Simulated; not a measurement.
# How the atoms of AlGaAs₂ vibrate

AlGaAs₂, trigonal, space group R3m (No. 160), a = 4.008 Å and c = 19.631 Å. The arrows show how the atoms move in two of the vibrations at the zone centre; half a period later all arrows turn round. Modes computed with PBEsol by linear response (a plane-wave cutoff of 420 eV and 9 × 9 × 9 k-points), at the computed lattice constants.

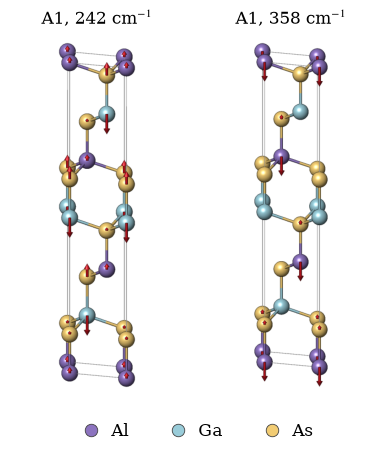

The A1 mode at 242 cm⁻¹: Ga has 65 % of the kinetic energy. It absorbs infrared light. The A1 mode at 358 cm⁻¹: the Ga atom stays at rest and the Al atom and the As atoms move. It absorbs infrared light. The electric field that a polar vibration sets up near the zone centre splits off a longitudinal mode at a higher frequency, which isn't drawn here.

The run says nothing on whether this crystal structure is the stable one.

Cost of the run (DFPT phonons, PBEsol, AlGaAs2, 4 atoms, k-mesh 9×9×9, cutoff 420 eV): 2.7 min of wall time on 2 threads of AMD EPYC 9R45 (Zen 5), shared host.
